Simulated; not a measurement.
## Geometry relaxation of TiO$_{2}$ (part 1 of 3)

TiO$_{2}$ (P1, 30 atoms in the cell), computed with DFT PBE, scalar-relativistic, plane waves, PAW, no spin polarisation.

The structure derives from a Materials Project entry. It belongs to a series of runs on one base structure; here: the perfect supercell shaken and relaxed.

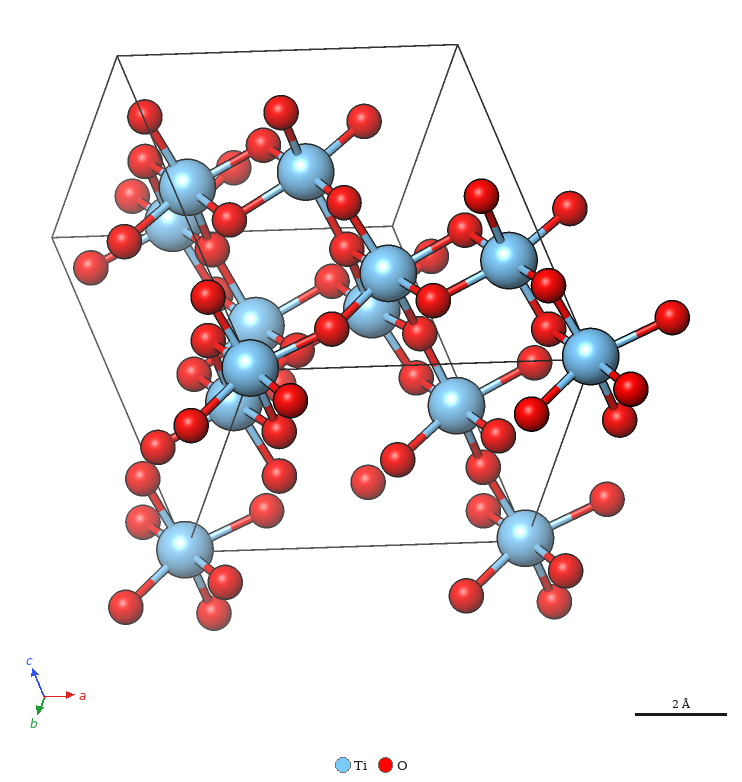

Fig. 1: The structure as given in the input (ball-and-stick view of the cell of the calculation, seen at an oblique angle; bonded neighbours outside the cell are drawn too). Near neighbours in the crystal (not all of them lie inside the picture): Ti has 6 O at 1.83 to 2.16 Å; O has 3 Ti at 1.83 to 2.16 Å.

### Input file
```yaml
crystal:
  lattice:
    - [-1.8995999942, -5.6987999826, 4.8488731938]
    - [-5.6987999826, 1.8995999942, -4.8488731938]
    - [5.6987999826, -1.8995999942, -4.8488731938]
  atoms:
    - { symbol: Ti, position: [0.3958637542, 0.7919459982, 0.585894921] }
    - { symbol: Ti, position: [0.0003835249, 0.0021067459, 0.0092482573] }
    - { symbol: Ti, position: [0.2084507186, 0.4052883045, 0.8089137381] }
    - { symbol: Ti, position: [0.7983589222, 0.6000973336, 0.2060338074] }
    - { symbol: Ti, position: [0.6012766054, 0.2052254262, 0.4054546823] }
    - { symbol: Ti, position: [0.5037803974, 0.2455401697, 0.7545186626] }
    - { symbol: Ti, position: [0.0967699925, 0.4520469715, 0.156276094] }
    - { symbol: Ti, position: [0.3054285488, 0.8491771818, 0.9475619026] }
    - { symbol: Ti, position: [0.9048198212, 0.0559513443, 0.348942539] }
    - { symbol: Ti, position: [0.6921962372, 0.6493684847, 0.5436790662] }
    - { symbol: O, position: [0.4940423173, 0.045108207, 0.5416313954] }
    - { symbol: O, position: [0.1004590994, 0.2309631675, 0.9359741053] }
    - { symbol: O, position: [0.3023723133, 0.644696671, 0.7454785358] }
    - { symbol: O, position: [0.904358023, 0.85325035, 0.1521551138] }
    - { symbol: O, position: [0.7223453222, 0.4571970752, 0.3551476551] }
    - { symbol: O, position: [0.4076799417, 0.6057988455, 0.3996026728] }
    - { symbol: O, position: [0.988157714, 0.788737023, 0.7825150116] }
    - { symbol: O, position: [0.2024344588, 0.1933861172, 0.5830731691] }
    - { symbol: O, position: [0.7998973764, 0.4008583841, 0.9944898412] }
    - { symbol: O, position: [0.6077256741, 0.9872618152, 0.1927732284] }
    - { symbol: O, position: [0.49761009, 0.4459418774, 0.9557659652] }
    - { symbol: O, position: [0.1025391233, 0.6607098964, 0.3660234565] }
    - { symbol: O, position: [0.3075607478, 0.057134406, 0.1536533571] }
    - { symbol: O, position: [0.9000538075, 0.2625107802, 0.5650726404] }
    - { symbol: O, position: [0.6966054971, 0.8535136333, 0.7514240079] }
    - { symbol: O, position: [0.4063843628, 0.0041978857, 0.807579675] }
    - { symbol: O, position: [0.9959649011, 0.2035213608, 0.2129612326] }
    - { symbol: O, position: [0.1990647056, 0.6009962875, 0.0045943447] }
    - { symbol: O, position: [0.7996690905, 0.8019659236, 0.4106946774] }
    - { symbol: O, position: [0.595453244, 0.4090017166, 0.6005062162] }
basis:
  ecutwfc: 420
  xc_grid: 2
kpoints:
  mp_grid: { grid: [2, 2, 2], shift: [0.5, 0.5, 0.5] }
hamiltonian:
  xc: pbe
scf:
  occupations: { method: gaussian, width: 0.02 }
output:
  forces: true
  stress: false
  eigenvalues: true
relax:
  adjacent_minimum: "off"
  f_tol: 0.03
  max_steps: 25
```

Launched with:
```bash
dft run input.yaml --threads 8 --pin off --max-ram 16384MiB --backend cpu --events-out ev --progress --plain --runs-dir out
```

### What the program printed
```
Engine: dft, aarch64-unknown-linux-gnu
Pseudopotentials: kind: paw
Pseudopotential: Ti, paw, valence charge 12, recommended cutoff 420 eV (normal), Ti.paw
Pseudopotential: O, paw, valence charge 6, recommended cutoff 420 eV (normal), O.paw
Functional definition: PBE
  parameter kappa = 0.804
  parameter beta = 0.06672455060314922
  exchange = pbe_x(kappa = kappa, mu = beta*pi^2/3)
  correlation = pbe_c(beta = beta)
Crystal: 30 atoms, lattice volume = 349.941 Å³
Basis set: ecut = 420 eV, 6805 PW (Γ), exchange–correlation on 108×108×108 points (8 copies of the dense FFT grid, shifted against one another)
Bands: 150, of which v1, the nominal top of the filled ones, is band 120 counted from 1 (119 counted from 0)
Symmetry: 1 space group operations
Space group: P1 (ITA 1), of the structure as read, at distance tolerance 7.0e-5 Å
k-points: 4 of 8 (time reversal used)
Non-local potential: Ti, projectors of the file, l = 0: 3, l = 1: 2, l = 2: 3, l = 3: 1
Non-local potential: O, projectors of the file, l = 0: 2, l = 1: 2, l = 2: 1
PAW form: soft (Blöchl's): semilocal exchange-correlation on the pseudo side does not see the compensation charge
PAW one-centre angular grid: Ti, 590 points (default); XC on 64 Gauss nodes
PAW one-centre angular grid: O, 110 points (default); XC on 64 Gauss nodes
Initial density: superposition of atomic densities (neutral atoms: chi_scale 0, normalization atom), corrected by the library's trained network
Initial wavefunctions: pseudopotential atomic-orbital guess
Functional: x = pbe(κ = 0.804, μ = 0.2195149727645171), c = pbe(β = 0.06672455060314922)
SCF iter   1: F=—  HF=-36386.426810 eV  |F-HF|=—  |Δ(HF+E_count)|=         —  Δρ=3.59e-3  dr2=2.12e-2  ethr=1.77e-3  ⟨swp⟩=4.8  Hψ=2234  notcnv=0  defer=33
preconditioner: auto → Resta (q_TF=auto, 2.562 Å⁻¹)  ε∞=7.9  [insulator: Δε(μ)=2.110 eV  Ē_g=9.529 eV  σ=0.020 eV  W_gap=1.00  n_scr=102 (ndim 8)  ℏωp=25.1 eV  f_vac=0.107  D(μ)=0.00/eV (n_scr^D=0)  ε∞_Penn≈7.9]
SCF iter   2: F=—  HF=-36386.431731 eV  |F-HF|=—  |Δ(HF+E_count)|=   4.92e-3  Δρ=1.93e-3  dr2=4.90e-3  ethr=8.84e-6  ⟨swp⟩=2.0  Hψ=952  notcnv=0  defer=100
SCF iter   3: F=—  HF=-36386.434065 eV  |F-HF|=—  |Δ(HF+E_count)|=   2.33e-3  Δρ=9.79e-4  dr2=1.74e-3  ethr=2.04e-6  ⟨swp⟩=2.0  Hψ=779  notcnv=0  defer=100
SCF iter   4: F=—  HF=-36386.435025 eV  |F-HF|=—  |Δ(HF+E_count)|=   9.60e-4  Δρ=2.35e-4  dr2=1.96e-4  ethr=7.26e-7  ⟨swp⟩=2.0  Hψ=739  notcnv=0  defer=100
SCF iter   5: F=—  HF=-36386.435081 eV  |F-HF|=—  |Δ(HF+E_count)|=   5.53e-5  Δρ=1.22e-4  dr2=4.68e-5  ethr=8.16e-8  ⟨swp⟩=2.0  Hψ=761  notcnv=0  defer=100
SCF iter   6: F=-36386.435112 eV  HF=-36386.435113 eV  |F-HF|=1.61e-6  |Δ(HF+E_count)|=   3.27e-5  Δρ=6.91e-5  dr2=1.70e-5  ethr=9.37e-9  ⟨swp⟩=10.2  Hψ=2548  notcnv=0
SCF 1 converged in 6 iterations: F = -36386.435112 eV  dr2 = 1.70e-5
  greatest PAW one-centre occupation: 0.999 electrons in one spin orbital (limit 2), on the Ti atom at site 9 (counted from 0), in its partial waves of l = 0
relax step   1: F+E_penalty+E_count = -36386.43511184 eV  Δ(F+E_penalty+E_count) = +0.000e0 eV  max|allowed force component| = 2.776e0 eV/Å  Δτ_max = 0.0000 Å  (6 SCF iters, dr2 threshold 2.25e-5 eV, accepted)
Initial density: handed on by an earlier stage of this run
Initial wavefunctions: those handed on with the density
iter 1 solved again at ethr=8.20e-5 eV; its pass at ethr=3.10e-3 eV (dr2=1.97e-1 eV) is discarded
SCF iter   1: F=—  HF=-36387.280660 eV  |F-HF|=—  |Δ(HF+E_count)|=         —  Δρ=7.47e-3  dr2=1.97e-1  ethr=8.20e-5  ⟨swp⟩=1.2  Hψ=1750  notcnv=0  defer=94
preconditioner: auto → Resta (q_TF=auto, 2.562 Å⁻¹)  ε∞=7.9  [insulator: Δε(μ)=2.301 eV  Ē_g=9.531 eV  σ=0.020 eV  W_gap=1.00  n_scr=102 (ndim 8)  ℏωp=25.1 eV  f_vac=0.108  D(μ)=0.00/eV (n_scr^D=0)  ε∞_Penn≈7.9]
SCF iter   2: F=—  HF=-36387.256056 eV  |F-HF|=—  |Δ(HF+E_count)|=   2.46e-2  Δρ=3.50e-3  dr2=2.65e-2  ethr=8.20e-5  ⟨swp⟩=5.8  Hψ=818  notcnv=0  defer=94
SCF iter   3: F=—  HF=-36387.253893 eV  |F-HF|=—  |Δ(HF+E_count)|=   2.16e-3  Δρ=1.86e-3  dr2=8.85e-3  ethr=1.10e-5  ⟨swp⟩=3.2  Hψ=1116  notcnv=0  defer=95
SCF iter   4: F=—  HF=-36387.253654 eV  |F-HF|=—  |Δ(HF+E_count)|=   2.39e-4  Δρ=7.05e-4  dr2=2.28e-3  ethr=3.69e-6  ⟨swp⟩=2.2  Hψ=784  notcnv=0  defer=95
SCF iter   5: F=—  HF=-36387.253416 eV  |F-HF|=—  |Δ(HF+E_count)|=   2.38e-4  Δρ=2.47e-4  dr2=2.64e-4  ethr=9.51e-7  ⟨swp⟩=2.0  Hψ=805  notcnv=0  defer=95
SCF iter   6: F=—  HF=-36387.253460 eV  |F-HF|=—  |Δ(HF+E_count)|=   4.33e-5  Δρ=1.80e-4  dr2=1.18e-4  ethr=1.10e-7  ⟨swp⟩=2.0  Hψ=874  notcnv=0  defer=95
SCF iter   7: F=-36387.253459 eV  HF=-36387.253460 eV  |F-HF|=1.10e-6  |Δ(HF+E_count)|=   1.19e-7  Δρ=5.78e-5  dr2=1.46e-5  ethr=4.17e-8  ⟨swp⟩=9.0  Hψ=2682  notcnv=0
SCF 2 converged in 7 iterations: F = -36387.253459 eV  dr2 = 1.46e-5
  greatest PAW one-centre occupation: 0.999 electrons in one spin orbital (limit 2), on the Ti atom at site 7 (counted from 0), in its partial waves of l = 0
relax step   2: F+E_penalty+E_count = -36387.25345858 eV  Δ(F+E_penalty+E_count) = -8.183e-1 eV  max|allowed force component| = 8.729e-1 eV/Å  Δτ_max = 0.0757 Å  (7 SCF iters, dr2 threshold 1.00e-4 eV, accepted)
SCF iter   1: F=—  HF=-36387.533402 eV  |F-HF|=—  |Δ(HF+E_count)|=         —  Δρ=8.09e-3  dr2=1.94e-1  ethr=8.62e-4  ⟨swp⟩=4.0  Hψ=1177  notcnv=0  defer=92
preconditioner: auto → Resta (q_TF=auto, 2.562 Å⁻¹)  ε∞=8.0  [insulator: Δε(μ)=2.329 eV  Ē_g=9.509 eV  σ=0.020 eV  W_gap=1.00  n_scr=102 (ndim 8)  ℏωp=25.1 eV  f_vac=0.108  D(μ)=0.00/eV (n_scr^D=0)  ε∞_Penn≈8.0]
SCF iter   2: F=—  HF=-36387.498729 eV  |F-HF|=—  |Δ(HF+E_count)|=   3.47e-2  Δρ=4.32e-3  dr2=5.16e-2  ethr=8.10e-5  ⟨swp⟩=2.0  Hψ=720  notcnv=0  defer=92
SCF iter   3: F=—  HF=-36387.489464 eV  |F-HF|=—  |Δ(HF+E_count)|=   9.26e-3  Δρ=2.45e-3  dr2=2.14e-2  ethr=2.15e-5  ⟨swp⟩=3.8  Hψ=801  notcnv=0  defer=92
SCF iter   4: F=—  HF=-36387.485538 eV  |F-HF|=—  |Δ(HF+E_count)|=   3.93e-3  Δρ=6.26e-4  dr2=1.43e-3  ethr=8.90e-6  ⟨swp⟩=2.0  Hψ=868  notcnv=0  defer=92
SCF iter   5: F=—  HF=-36387.485500 eV  |F-HF|=—  |Δ(HF+E_count)|=   3.80e-5  Δρ=3.12e-4  dr2=3.67e-4  ethr=5.98e-7  ⟨swp⟩=2.0  Hψ=803  notcnv=0  defer=92
SCF iter   6: F=—  HF=-36387.485555 eV  |F-HF|=—  |Δ(HF+E_count)|=   5.53e-5  Δρ=1.78e-4  dr2=1.16e-4  ethr=1.53e-7  ⟨swp⟩=2.0  Hψ=748  notcnv=0  defer=92
SCF iter   7: F=-36387.485559 eV  HF=-36387.485555 eV  |F-HF|=3.79e-6  |Δ(HF+E_count)|=   1.79e-7  Δρ=6.76e-5  dr2=1.91e-5  ethr=1.98e-8  ⟨swp⟩=9.2  Hψ=2724  notcnv=0
SCF 3 converged in 7 iterations: F = -36387.485559 eV  dr2 = 1.91e-5
  greatest PAW one-centre occupation: 0.999 electrons in one spin orbital (limit 2), on the Ti atom at site 8 (counted from 0), in its partial waves of l = 0
relax step   3: F+E_penalty+E_count = -36387.48555915 eV  Δ(F+E_penalty+E_count) = -2.321e-1 eV  max|allowed force component| = 3.695e-2 eV/Å  Δτ_max = 0.0659 Å  (7 SCF iters, dr2 threshold 4.76e-5 eV, accepted)
iter 1 solved again at ethr=7.98e-9 eV; its pass at ethr=3.10e-3 eV (dr2=1.92e-5 eV) is discarded
SCF iter   1: F=—  HF=-36387.485566 eV  |F-HF|=—  |Δ(HF+E_count)|=         —  Δρ=6.77e-5  dr2=1.92e-5  ethr=7.98e-9  ⟨swp⟩=1.0  Hψ=1416  notcnv=0
preconditioner: auto → Resta (q_TF=auto, 2.562 Å⁻¹)  ε∞=8.0  [insulator: Δε(μ)=2.318 eV  Ē_g=9.493 eV  σ=0.020 eV  W_gap=1.00  n_scr=102 (ndim 8)  ℏωp=25.1 eV  f_vac=0.107  D(μ)=0.00/eV (n_scr^D=0)  ε∞_Penn≈8.0]
SCF iter   2: F=—  HF=-36387.485560 eV  |F-HF|=—  |Δ(HF+E_count)|=   5.70e-6  Δρ=4.15e-5  dr2=8.60e-6  ethr=7.98e-9  ⟨swp⟩=2.0  Hψ=748  notcnv=0
SCF iter   3: F=—  HF=-36387.485563 eV  |F-HF|=—  |Δ(HF+E_count)|=   3.40e-6  Δρ=2.77e-5  dr2=4.59e-6  ethr=3.58e-9  ⟨swp⟩=2.0  Hψ=737  notcnv=0
SCF iter   4: F=—  HF=-36387.485567 eV  |F-HF|=—  |Δ(HF+E_count)|=   3.43e-6  Δρ=1.29e-5  dr2=7.25e-7  ethr=1.91e-9  ⟨swp⟩=2.0  Hψ=808  notcnv=0
SCF iter   5: F=-36387.485567 eV  HF=-36387.485567 eV  |F-HF|=2.17e-8  |Δ(HF+E_count)|=   1.41e-8  Δρ=5.70e-6  dr2=9.85e-8  ethr=4.17e-11  ⟨swp⟩=4.0  Hψ=2258  notcnv=0
SCF 4 converged in 5 iterations: F = -36387.485567 eV  dr2 = 9.85e-8
relax step   4: F+E_penalty+E_count = -36387.48556691 eV  Δ(F+E_penalty+E_count) = -7.751e-6 eV  max|allowed force component| = 3.638e-2 eV/Å  Δτ_max = 0.0000 Å  (5 SCF iters, accepted)
SCF iter   1: F=—  HF=-36387.487449 eV  |F-HF|=—  |Δ(HF+E_count)|=         —  Δρ=7.65e-4  dr2=1.47e-3  ethr=1.18e-5  ⟨swp⟩=2.0  Hψ=1053  notcnv=0  defer=92
preconditioner: auto → Resta (q_TF=auto, 2.562 Å⁻¹)  ε∞=8.0  [insulator: Δε(μ)=2.319 eV  Ē_g=9.493 eV  σ=0.020 eV  W_gap=1.00  n_scr=102 (ndim 8)  ℏωp=25.1 eV  f_vac=0.108  D(μ)=0.00/eV (n_scr^D=0)  ε∞_Penn≈8.0]
SCF iter   2: F=—  HF=-36387.487216 eV  |F-HF|=—  |Δ(HF+E_count)|=   2.33e-4  Δρ=4.24e-4  dr2=4.82e-4  ethr=6.12e-7  ⟨swp⟩=1.0  Hψ=692  notcnv=0  defer=92
SCF iter   3: F=—  HF=-36387.487136 eV  |F-HF|=—  |Δ(HF+E_count)|=   8.00e-5  Δρ=2.22e-4  dr2=1.69e-4  ethr=2.01e-7  ⟨swp⟩=2.0  Hψ=806  notcnv=0  defer=92
SCF iter   4: F=—  HF=-36387.487106 eV  |F-HF|=—  |Δ(HF+E_count)|=   3.00e-5  Δρ=5.28e-5  dr2=7.95e-6  ethr=7.03e-8  ⟨swp⟩=2.0  Hψ=748  notcnv=0  defer=92
SCF iter   5: F=—  HF=-36387.486924 eV  |F-HF|=—  |Δ(HF+E_count)|=   1.81e-4  Δρ=3.03e-5  dr2=3.18e-6  ethr=3.31e-9  ⟨swp⟩=2.0  Hψ=809  notcnv=0  defer=92
SCF iter   6: F=—  HF=-36387.486924 eV  |F-HF|=—  |Δ(HF+E_count)|=   5.77e-8  Δρ=1.10e-5  dr2=4.44e-7  ethr=1.32e-9  ⟨swp⟩=2.0  Hψ=761  notcnv=0  defer=92
SCF iter   7: F=—  HF=-36387.486924 eV  |F-HF|=—  |Δ(HF+E_count)|=   7.31e-8  Δρ=5.47e-6  dr2=1.21e-7  ethr=4.17e-11  ⟨swp⟩=9.0  Hψ=2562  notcnv=0
SCF iter   8: F=-36387.486924 eV  HF=-36387.486924 eV  |F-HF|=2.76e-9  |Δ(HF+E_count)|=   4.33e-8  Δρ=2.26e-6  dr2=2.15e-8  ethr=4.17e-11  ⟨swp⟩=4.0  Hψ=1682  notcnv=0
SCF 5 converged in 8 iterations: F = -36387.486924 eV  dr2 = 2.15e-8
  greatest PAW one-centre occupation: 0.999 electrons in one spin orbital (limit 2), on the Ti atom at site 3 (counted from 0), in its partial waves of l = 0
relax step   5: F+E_penalty+E_count = -36387.48692446 eV  Δ(F+E_penalty+E_count) = -1.358e-3 eV  max|allowed force component| = 2.407e-3 eV/Å  Δτ_max = 0.0111 Å  (8 SCF iters, accepted)
```

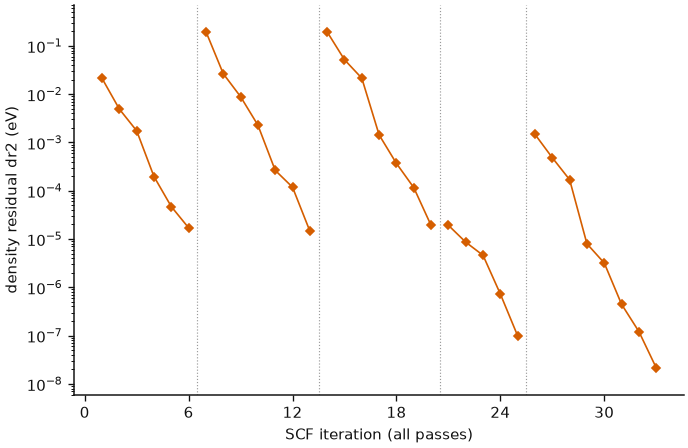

Fig. 2: Convergence of the self-consistent field: density residual dr2 against the SCF iteration. The dotted lines part the SCF passes of the relaxation: geometry steps, rejected trials and re-solves on a re-selected basis. The 5 passes take 5 to 8 iterations each, 33 in all.

Run time: the PBE relaxation behind this (30 atoms in its input) took 27 s (wall time) on 8 threads of Arm Neoverse V1, with a peak memory of 1.3 GiB. The host was shared, so the time is rough. The program was a development build.
